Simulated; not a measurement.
# AlAs (F-43m): a many-body input that goes wrong, and its mend

A first try at the G0W0 gap of AlAs (F-43m), what the program said, and an input that works.

Method: G0W0 on PBE, plane waves, PAW; PAW set soft_1.

## (1) The structure

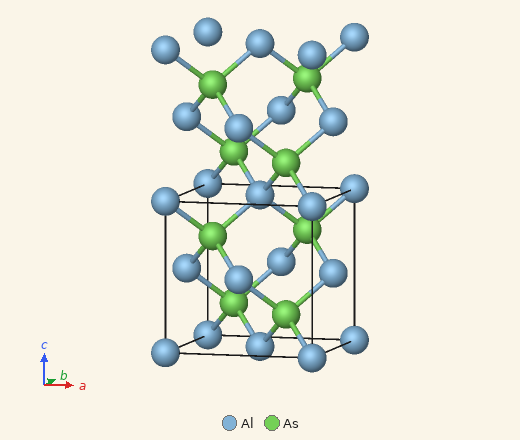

Start, viewed slightly off an axis; aluminium light blue, arsenic green. 1×1×2 cells are drawn. This picture shows the conventional cell, with its axes. Bonds to atoms that aren't drawn are left out. Some periodic images of atoms are drawn too.

Coordinates:

```cif
data_structure
_symmetry_space_group_name_H-M 'P 1'
_symmetry_Int_Tables_number 1
_cell_length_a 4.0028
_cell_length_b 4.0028
_cell_length_c 4.0028
_cell_angle_alpha 60.000
_cell_angle_beta 60.000
_cell_angle_gamma 60.000
_cell_volume 45.35
loop_
_atom_site_label
_atom_site_type_symbol
_atom_site_fract_x
_atom_site_fract_y
_atom_site_fract_z
_atom_site_occupancy
Al1 Al 0.00000 0.00000 0.00000 1
As2 As 0.25000 0.25000 0.25000 1
```

The cell and positions come from the Crystallography Open Database and are kept as given unless a step says otherwise.

## (2) First try

Input file input.yaml:

```yaml
crystal:
  lattice:
    - [0.0, 2.8304, 2.8304]
    - [2.8304, 0.0, 2.8304]
    - [2.8304, 2.8304, 0.0]
  atoms:
    - { symbol: Al, position: [0.0, 0.0, 0.0] }
    - { symbol: As, position: [0.25, 0.25, 0.25] }
kpoints:
  mp_grid: { grid: [4, 4, 4] }
hamiltonian:
  xc: pbe
  pseudopotentials: { kind: paw, paw: { folder: soft_1 } }
scf:
  occupations: { method: fixed }
gw:
  n_empty_bands: 2
  ecut_chi: 80
  qp_bands: [v2, c2]
  qp_kpoints: band_edges
  screening: { model: contour_deformation }
```

The run is started by

```sh
$ dft run input.yaml --threads 3 --pin off --max-ram 92160MiB --backend cuda --events-out ev --progress --plain --runs-dir out --devices 1 --max-vram 13GiB
```

Numbers of over 12 decimals in the logs are rounded to 6 here.

The log of the run:

```text
GPUs: using 1 of 1 available (devices: 1).
Engine: dft, x86_64-unknown-linux-gnu
Pseudopotentials: kind: paw
Pseudopotential: Al, paw, valence charge 3, recommended cutoff 420 eV (normal), soft_1/Al.paw
Pseudopotential: As, paw, valence charge 15, recommended cutoff 420 eV (normal), soft_1/As.paw
Functional definition: PBE
  parameter kappa = 0.804
  parameter beta = 0.066725
  exchange = pbe_x(kappa = kappa, mu = beta*pi^2/3)
  correlation = pbe_c(beta = beta)
device memory: the entry about to start is reckoned to put 0.8 GiB on a device that reports 20.2 GiB free (of which the cap on the GPU budget leaves the run 13.0 GiB)
GPU FFT provider: cuFFT
GPU libraries: cuBLAS 13.8.2, cuFFT 12.4.0, cuSOLVER 12.3.4
Crystal: 2 atoms, lattice volume = 45.350 Å³
Basis set: ecut = 420 eV, 893 PW (Γ)
Bands: 13, of which v1, the nominal top of the filled ones, is band 9 counted from 1 (8 counted from 0)
Symmetry: 24 space group operations
Space group: F-43m (ITA 216), of the structure as read, at distance tolerance 3.6e-5 Å
k-points: 8 of 64 (time reversal used)
Non-local potential: Al, projectors of the file, l = 0: 2, l = 1: 2, l = 2: 1
Non-local potential: As, projectors of the file, l = 0: 2, l = 1: 2, l = 2: 3, l = 3: 1
PAW form: soft (Blöchl's): semilocal exchange-correlation on the pseudo side does not see the compensation charge
PAW one-centre angular grid: Al, 110 points (default); XC on 64 Gauss nodes
PAW one-centre angular grid: As, 590 points (default); XC on 64 Gauss nodes
Initial density: superposition of atomic densities (chi_scale 0.1, normalization cell, long waves kept (reshape's long-wave potential 0.00 eV rms))
Initial wavefunctions: pseudopotential atomic-orbital guess
GPU buffer pool allocated for 19683 grid points (all kernels)
GPU transforms: local potential and band sums: pruned to the plane-wave sphere, on 25×27×27
Functional: x = pbe(κ = 0.804, μ = 0.219515), c = pbe(β = 0.066725)
SCF iter   1: F=—  HF=-5394.641825 eV  |F-HF|=—  |Δ(HF+E_count)|=         —  Δρ=3.79e-2  dr2=7.48e-1  ethr=3.10e-3  ⟨swp⟩=4.4  Hψ=530  notcnv=0  defer=12
preconditioner: auto → none  [insulator: Δε(μ)=1.808 eV  Ē_g=10.031 eV  n_scr=14 (ndim 8)  ℏωp=15.6 eV  f_vac=0.000  ε∞_Penn≈3.4]
SCF iter   2: F=—  HF=-5394.506983 eV  |F-HF|=—  |Δ(HF+E_count)|=   1.35e-1  Δρ=1.74e-2  dr2=1.03e-1  ethr=3.10e-3  ⟨swp⟩=2.1  Hψ=198  notcnv=0  defer=9
SCF iter   3: F=—  HF=-5394.497754 eV  |F-HF|=—  |Δ(HF+E_count)|=   9.23e-3  Δρ=4.40e-3  dr2=9.99e-3  ethr=5.72e-4  ⟨swp⟩=3.0  Hψ=198  notcnv=0  defer=10
SCF iter   4: F=—  HF=-5394.495044 eV  |F-HF|=—  |Δ(HF+E_count)|=   2.71e-3  Δρ=8.69e-4  dr2=1.81e-4  ethr=5.55e-5  ⟨swp⟩=2.1  Hψ=197  notcnv=0  defer=12
SCF iter   5: F=—  HF=-5394.495109 eV  |F-HF|=—  |Δ(HF+E_count)|=   6.53e-5  Δρ=2.09e-4  dr2=8.05e-6  ethr=1.01e-6  ⟨swp⟩=2.1  Hψ=149  notcnv=0  defer=12
SCF iter   6: F=—  HF=-5394.495118 eV  |F-HF|=—  |Δ(HF+E_count)|=   8.20e-6  Δρ=2.47e-5  dr2=1.45e-7  ethr=4.47e-8  ⟨swp⟩=2.4  Hψ=139  notcnv=0
SCF iter   7: F=-5394.495118 eV  HF=-5394.495118 eV  |F-HF|=1.27e-9  |Δ(HF+E_count)|=   2.49e-7  Δρ=1.66e-6  dr2=1.59e-9  ethr=5.56e-10  ⟨swp⟩=4.6  Hψ=473  notcnv=0
SCF 1 converged in 7 iterations: F = -5394.495118 eV  dr2 = 1.59e-9
[...]
device memory: the entry about to start is reckoned to put 1.3 GiB on a device that reports 20.2 GiB free (of which the cap on the GPU budget leaves the run 13.0 GiB)
NSCF: frozen V_eff on 8 k-points
[...]
device memory: the entry about to start is reckoned to put 0.7 GiB on a device that reports 20.2 GiB free (of which the cap on the GPU budget leaves the run 13.0 GiB)
NSCF: frozen V_eff on 8 k-points
SCF converged after 7 iterations
Free energy (F): -5394.495118 eV
Harris-Foulkes:  -5394.495118 eV  (|F-HF|=1.27e-9)
Internal energy: -5394.495118 eV  (E = F + TS)
E sigma→0 (E₀):  -5394.495118 eV
Fermi energy:    6.149239 eV
--- Per-component energies (eV) ---
  E_band       = -269.766498
  E_kinetic    = 121.427768
  E_local      = -2381.198631  (includes V_loc(G=0)·N_el)
  E_nonlocal   = -383.223455
  E_hartree    = 1296.310002
  E_xc         = -108.461595
  E_vxc        = -103.407073  (∫ρ·V_xc dr)
  E_paw        = -2483.013144  (= ΣΔE_a)
  E_vpaw       = -115.983507  (= ΣTr[D̂ρ^β])
  E_aug_tail   = -0.000005  (compensation charges beyond the density's cutoff)
  E_ewald      = -1456.336059
  E_smearing   = -0.000000  (= −TS)
  E_closure    = 0.000000  (closes the sum)
  Σ components = -5394.495118   (vs F -5394.495118, Δ=0.00e0)
--- Band table (eV; the first three rows and the last of 8) ---
  k-point 0: bands = [... 5 lower, -5.7126, 6.1492, 6.1492, 6.1492, 8.1991, 10.4253, 10.4253, 10.4253]
  k-point 1: bands = [... 5 lower, -5.1349, 2.7612, 5.6700, 5.6700, 8.7571, 11.0479, 11.0479, 12.5997]
  k-point 2: bands = [... 5 lower, -4.2908, 0.5743, 5.3241, 5.3241, 8.2823, 10.8145, 10.8145, 13.8912]
  k-point 7: bands = [... 5 lower, -3.7075, 1.0546, 2.9705, 3.3229, 10.4642, 11.7859, 11.8398, 12.1983]
```

Elapsed: 3 s, on 1 × NVIDIA H100 80GB HBM3 (shared by 6 runs) with 3 threads of AMD EPYC 7R13 (Zen 3), shared host; peak memory 0.89 GiB.

**What went wrong?**

The self-consistent loop converged; the step after it was not made. The program's words: G₀W₀ refused: the quasiparticle rows reach c2, inside the degenerate multiplet of c2 to c4 at k-index 0, which gw.n_empty_bands = 2 cuts: a row's own level would stand in its own sum at a weight under one; raise gw.n_empty_bands to 4 or more, or end gw.qp_bands at c1 or below

The fault: two empty bands. The screening and the self-energy are sums over empty states, and two bands hold almost none of them; where the cut also splits a degenerate level, the program refuses for that.

## (3) A better input

G0W0 replaces the xc potential by the self-energy, built once from these orbitals. Only a window of levels is corrected, while the sums run over the empty bands that the input names. This step takes PAW set soft_1 files.

input.yaml, as its differences from that of step 2:

```diff
@@ -9,3 +9,3 @@
 kpoints:
-  mp_grid: { grid: [4, 4, 4] }
+  mp_grid: { grid: [6, 6, 6] }
 hamiltonian:
@@ -16,4 +16,4 @@
 gw:
-  n_empty_bands: 2
-  ecut_chi: 80
+  n_empty_bands: 189
+  ecut_chi: 150.0
   qp_bands: [v2, c2]
```

The log of the run:

```text
GPUs: using 1 of 1 available (devices: 1).
[...]
GPU FFT provider: cuFFT
GPU libraries: cuBLAS 13.8.2, cuFFT 12.4.0, cuSOLVER 12.3.4
Crystal: 2 atoms, lattice volume = 45.350 Å³
Basis set: ecut = 420 eV, 893 PW (Γ)
Bands: 13, of which v1, the nominal top of the filled ones, is band 9 counted from 1 (8 counted from 0)
[... 1 set-up line as in the run before ...]
[...]
k-points: 16 of 216 (time reversal used)
[...]
GPU buffer pool allocated for 19683 grid points (all kernels)
[...]
SCF iter   1: F=—  HF=-5394.730708 eV  |F-HF|=—  |Δ(HF+E_count)|=         —  Δρ=3.67e-2  dr2=6.87e-1  ethr=3.10e-3  ⟨swp⟩=4.0  Hψ=1075  notcnv=0  defer=24
[...]
SCF iter   7: F=-5394.599630 eV  HF=-5394.599630 eV  |F-HF|=4.75e-10  |Δ(HF+E_count)|=   1.85e-7  Δρ=1.63e-6  dr2=1.32e-9  ethr=5.56e-10  ⟨swp⟩=4.6  Hψ=893  notcnv=0
SCF 1 converged in 7 iterations: F = -5394.599630 eV  dr2 = 1.32e-9
[...]
0     8      6.1150   -15.7604     1.1150   -13.9383  0.7699     5.4021     5.4079  root
     0     9      6.1150   -15.7604     1.1150   -13.9383  0.7699     5.4021     5.4079  root
     0    10      8.1705    -9.6608    -3.9251   -13.8774  0.7831     8.4627     8.4618  root
     0    11     10.4150    -6.6754    -4.3466   -11.2063  0.7641    10.5998    10.5993  root
     1     8      5.8533   -15.6525     1.1907   -13.7492  0.7677     5.1346     5.1408  root
     1     9      5.8533   -15.6525     1.1907   -13.7492  0.7677     5.1346     5.1408  root
     1    10      8.9453    -8.5108    -4.0068   -12.7489  0.7778     9.1772     9.1766  root
     1    11     10.8499    -6.6583    -4.4927   -11.3340  0.7579    11.0335    11.0330  root
[...]
12     8      3.9487   -15.3626     1.9643   -12.6169  0.7457     3.1556     3.1674  root
    12     9      3.9487   -15.3626     1.9643   -12.6169  0.7457     3.1556     3.1674  root
    12    10      7.5569    -5.5225    -3.6334    -9.1299  0.7895     7.5309     7.5309  root
    12    11      8.4168    -6.5275    -3.7190   -10.3137  0.7860     8.4841     8.4840  root
[key lines of the parts left out:]
SCF converged after 7 iterations
Free energy (F): -5394.599630 eV
Fermi energy:    6.114961 eV
```

The job ended after 9.9 s (1 × NVIDIA H100 80GB HBM3 (shared by 6 runs) with 3 threads; peak memory 1.2 GiB).

Numbers from this step:

* bands summed: 198
* RPA ε∞ on this mesh (eigenvalues): 10.13, 10.13, 10.13
* plane waves in the screening matrix: 169
* q-points in the mesh: 216
* G0W0 gap on the mesh: 2.123 eV
* k of the valence top: 0, 0, 0
* k of the conduction bottom: 0, -0.5, -0.5
* starting gap on the mesh: 1.442 eV
* Z at the valence top: 0.7699
* Z at the conduction bottom: 0.7895
* least direct G0W0 gap on the computed points: 3.054 eV

The gap on the mesh goes from 1.44 eV to 2.12 eV, a correction of +0.68 eV. Between the two edge states, bare exchange in place of the xc potential would open the gap by 5.43 eV, and correlation takes back 4.75 eV.

## (4) Outcome

```
first try  : the many-body step was refused after 3 s
better run : G0W0 gap on the mesh 2.12 eV (6×6×6 mesh, 189 empty bands, screening to 150 eV, PAW set soft_1 files)
```

**Reading.** The second run differs in: mesh, empty bands and screening cutoff (eV). Bands and cutoff are finite, so the gap is not at the basis limit. The miss can reach some tenths of an eV and take either sign; the mesh is an error of its own. The many-body steps are scalar-relativistic: spin-orbit coupling is not in them.

[Paths, hosts, dates, memory and timing lines, banners, echoed tables and standing remarks are left out of the program output.]

[Logs are printed without paths, hosts, clocks, repeated set-up lines and the standing remarks that a program may print on its own settings, such as how far it seeks lower states.]

[Runs of the session that timed out or met a known fault of the program may be left out.]

[Cells called generated may have been cut or substituted from an entry of the Crystallography Open Database or the Materials Project.]

[Hosts, paths, dates, database ids (printed as entryN), source tags and the programs' standing remarks are cut or masked in the printed files.]
